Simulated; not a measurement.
MgH2: single-point calculation

MgH2 (P4₂/mnm, 6 atoms in the cell), computed with DFT, PBE, plane waves, PAW, no spin polarisation.

The structure was made by a generator, so it may or may not be a known phase. Figures and captions count atoms from 1; the log counts them from 0 in places.

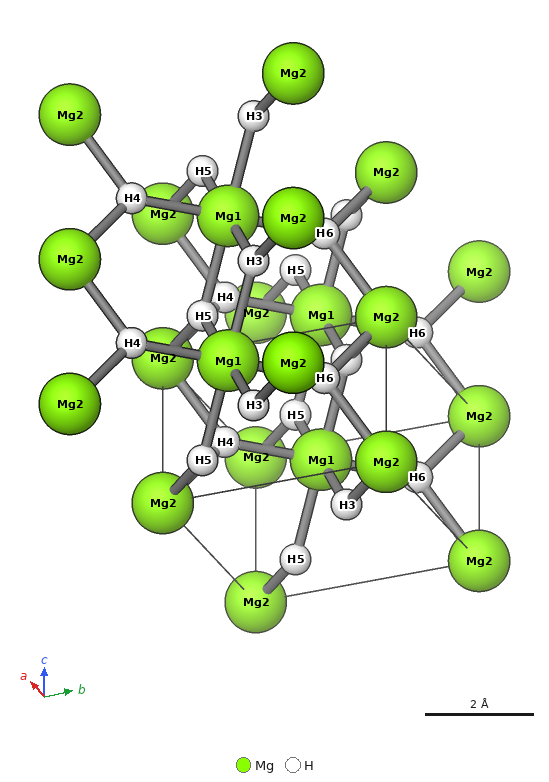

*The structure (ball-and-stick view of the cell of the calculation, repeated 2 × 1 × 2, seen at an oblique angle; atoms are numbered from 1 in the order of the input). An atom can appear more than once, as a periodic image.*

Near neighbours in the periodic cell (some may lie outside the picture): Mg has 6 H at 1.94 to 1.96 Å; H has 3 Mg at 1.94 to 1.96 Å.

Input file
```yaml
crystal:
  lattice:
    - [4.5170125583, 0.0, 0.0]
    - [0.0, 4.5170125583, 0.0]
    - [0.0, 0.0, 3.0128675426]
  atoms:
    - { symbol: Mg, position: [0.5, 0.5, 0.5] }
    - { symbol: Mg, position: [0.0, 0.0, 0.0] }
    - { symbol: H, position: [0.6956845851, 0.6956845851, 0.0] }
    - { symbol: H, position: [0.8043154149, 0.1956845851, 0.5] }
    - { symbol: H, position: [0.3043154149, 0.3043154149, 0.0] }
    - { symbol: H, position: [0.1956845851, 0.8043154149, 0.5] }
basis:
  ecutwfc: 420
kpoints:
  mp_grid: { grid: [6, 6, 8] }
hamiltonian:
  xc: pbe
scf:
  occupations: { method: gaussian, width: 0.02 }
  n_extra_bands: 1
output:
  forces: true
  eigenvalues: true
  stress: true
```

Run on 1 thread of Intel Xeon @ 2.70GHz, 189 GiB of memory available, shared host.

Command:
```bash
dft run input.yaml --threads 1 --pin off --max-ram 2560MiB --backend cpu --events-out ev --progress --plain --runs-dir out
```

The program's output
```
scf.n_extra_bands = 1 over 12 filled bands (N_el = 24.0): the run solves 13 bands
Engine: dft, x86_64-unknown-linux-gnu
Pseudopotentials: kind: paw
Pseudopotential: Mg, paw, valence charge 10, recommended cutoff 420 eV (normal), Mg.paw
Pseudopotential: H, paw, valence charge 1, recommended cutoff 420 eV (normal), H.paw
Functional definition: PBE
  parameter kappa = 0.804
  parameter beta = 0.06672455060314922
  exchange = pbe_x(kappa = kappa, mu = beta*pi^2/3)
  correlation = pbe_c(beta = beta)
Crystal: 6 atoms, lattice volume = 61.473 Å³
Basis set: ecut = 420 eV, 1187 PW (Γ), exchange–correlation on 64×64×48 points (8 copies of the dense FFT grid, shifted against one another)
Bands: 13, of which v1, the nominal top of the filled ones, is band 12 counted from 1 (11 counted from 0)
Symmetry: 16 space group operations
Space group: P42/mnm (ITA 136), of the structure as read, at distance tolerance 3.9e-5 Å
k-points: 50 of 288
Non-local potential: Mg, projectors of the file, l = 0: 3, l = 1: 2, l = 2: 1
Non-local potential: H, projectors of the file, l = 0: 2, l = 1: 1
PAW form: soft (Blöchl's): semilocal exchange-correlation on the pseudo side does not see the compensation charge
PAW one-centre angular grid: Mg, 110 points (default); XC on 64 Gauss nodes
PAW one-centre angular grid: H, 110 points (default); XC on 64 Gauss nodes
Initial density: superposition of atomic densities (neutral atoms: chi_scale 0, normalization atom), corrected by the library's trained network
Initial wavefunctions: pseudopotential atomic-orbital guess
Functional: x = pbe(κ = 0.804, μ = 0.2195149727645171), c = pbe(β = 0.06672455060314922)
SCF iter   1: F=—  HF=-3912.186383 eV  |F-HF|=—  |Δ(HF+E_count)|=         —  Δρ=4.44e-4  dr2=5.16e-5  ethr=1.77e-3  ⟨swp⟩=6.0  Hψ=3497  notcnv=0
preconditioner: auto → none  [insulator: Δε(μ)=3.808 eV  Ē_g=7.580 eV  σ=0.020 eV  W_gap=1.00  n_scr=10 (ndim 8)  ℏωp=13.4 eV  f_vac=0.000  D(μ)=0.00/eV (n_scr^D=0)  ε∞_Penn≈4.1]
SCF iter   2: F=—  HF=-3912.185793 eV  |F-HF|=—  |Δ(HF+E_count)|=   5.90e-4  Δρ=2.27e-4  dr2=1.09e-5  ethr=2.15e-7  ⟨swp⟩=2.5  Hψ=1697  notcnv=0
SCF iter   3: F=—  HF=-3912.185836 eV  |F-HF|=—  |Δ(HF+E_count)|=   4.25e-5  Δρ=8.69e-5  dr2=1.44e-6  ethr=4.53e-8  ⟨swp⟩=2.0  Hψ=1227  notcnv=0
iter 4 did not close the SCF: its close was put off for the readings that it lacked (scf_convergence_deferred on its scf_iter line)
SCF iter   4: F=-3912.185851 eV  HF=-3912.185850 eV  |F-HF|=8.86e-7  |Δ(HF+E_count)|=   1.42e-5  Δρ=2.09e-5  dr2=8.50e-8  ethr=5.99e-9  ⟨swp⟩=2.0  Hψ=1150  notcnv=0
iter 5 did not close the SCF: its close was put off for the readings that it lacked (scf_convergence_deferred on its scf_iter line)
SCF iter   5: F=-3912.185851 eV  HF=-3912.185851 eV  |F-HF|=1.26e-8  |Δ(HF+E_count)|=   9.25e-7  Δρ=3.61e-6  dr2=2.87e-9  ethr=3.54e-10  ⟨swp⟩=3.0  Hψ=1250  notcnv=0
SCF iter   6: F=-3912.185851 eV  HF=-3912.185851 eV  |F-HF|=1.83e-10  |Δ(HF+E_count)|=   1.44e-8  Δρ=8.02e-7  dr2=1.24e-10  ethr=1.20e-11  ⟨swp⟩=1.4  Hψ=2139  notcnv=0
SCF 1 converged in 6 iterations: F = -3912.185851 eV  dr2 = 1.24e-10
  greatest PAW one-centre occupation: 1.000 electrons in one spin orbital (limit 2), on the Mg atom at site 0 (counted from 0), in its partial waves of l = 0
```

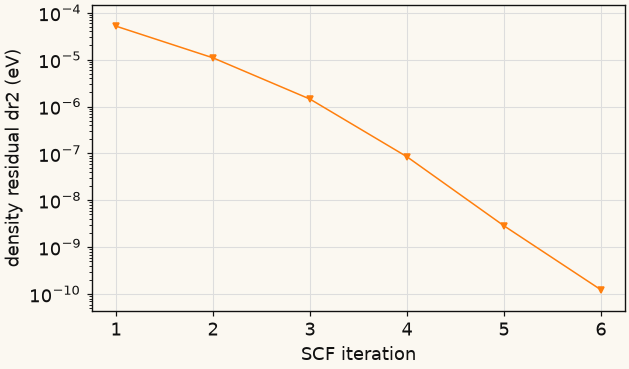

*Convergence of the self-consistent field: density residual dr2 against the SCF iteration.*

The residual falls at every step.

```
SCF converged after 6 iterations
Free energy (F): -3912.185851 eV
Harris-Foulkes:  -3912.185851 eV  (|F-HF|=1.83e-10)
Internal energy: -3912.185851 eV  (E = F + TS)
E sigma→0 (E₀):  -3912.185851 eV
Fermi energy:    3.705549 eV
--- Per-component energies (eV) ---
  E_band       = -752.588901
  E_kinetic    = 207.866530
  E_local      = -3452.686054  (includes V_loc(G=0)·N_el)
  E_nonlocal   = 195.978166
  E_hartree    = 1238.556433
  E_xc         = -95.042720
  E_vxc        = -122.661965  (∫ρ·V_xc dr)
  E_paw        = -586.655433  (= ΣΔE_a)
  E_vpaw       = -58.192591  (= ΣTr[D̂ρ^β])
  E_aug_tail   = -0.005278  (compensation charges beyond the density's cutoff)
  E_ewald      = -1420.197495
  E_smearing   = -0.000000  (= −TS)
  E_closure    = 0.000000  (closes the sum)
  Σ components = -3912.185851   (vs F -3912.185851, Δ=0.00e0)
--- Forces (eV/Å), atoms counted from 1 ---
  atom   1  Mg     0.00000000     0.00000000     0.00000000
  atom   2  Mg     0.00000000    -0.00000000     0.00000000
  atom   3  H     -0.00254034    -0.00254034     0.00000000
  atom   4  H      0.00254034    -0.00254034     0.00000000
  atom   5  H      0.00254034     0.00254034     0.00000000
  atom   6  H     -0.00254034     0.00254034     0.00000000
  max |Σ_I F_I| component: 4.34e-19 eV/Å
--- Stress (GPa, compression-positive) ---
        0.003752       0.000000       0.000000
        0.000000       0.003752       0.000000
        0.000000       0.000000      -0.001104
  P = ⅓ Tr σ = 0.0021 GPa (0.021 kbar)
--- Band table (eV; the first three rows and the last of 50) ---
  k-point 0: bands = ["-71.7849", "-71.7840", "-38.5525", "-38.5525", "-38.5329", "-38.5329", "-38.5140", "-38.5115", "-4.6125", "0.3576", "0.3576", "1.3659", "6.5405"]
  k-point 1: bands = ["-71.7845", "-71.7837", "-38.5517", "-38.5517", "-38.5326", "-38.5326", "-38.5189", "-38.5166", "-4.3775", "0.5122", "0.5122", "1.3689", "6.7982"]
  k-point 2: bands = ["-71.7836", "-71.7830", "-38.5500", "-38.5500", "-38.5319", "-38.5319", "-38.5306", "-38.5289", "-3.6860", "0.9341", "0.9341", "1.1426", "6.9282"]
  k-point 49: bands = ["-71.7821", "-71.7821", "-38.5475", "-38.5475", "-38.5467", "-38.5467", "-38.5311", "-38.5311", "-0.0631", "-0.0631", "0.8697", "0.8697", "5.6658"]
```

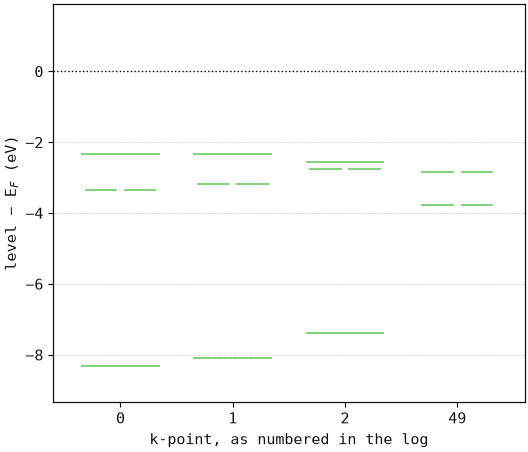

*Kohn–Sham levels near the Fermi level (dotted) at the few k-points that the log prints; levels within 0.02 eV of each other stand side by side.*

Among these points the highest filled and lowest empty levels are 4.30 eV apart; the gap on the full mesh, 3.81 eV, has an edge at a point that isn't printed.

Key numbers

| quantity | value |
| --- | --- |
| outcome | converged |
| space group (tolerance 0.01 Å) | P4₂/mnm (136) |
| electrons treated | 24 |
| free energy | −3912.1859 eV |
| Fermi energy | 3.706 eV |
| gap on the k-point mesh | 3.81 eV |
| pressure | 0.00 GPa |
| largest force (length of the vector) | 0.004 eV/Å |
| wall time | 2 s |
| peak memory | 0.34 GiB |

Remarks

Settings chosen away from the usual ones: scf.n_extra_bands set to 1.
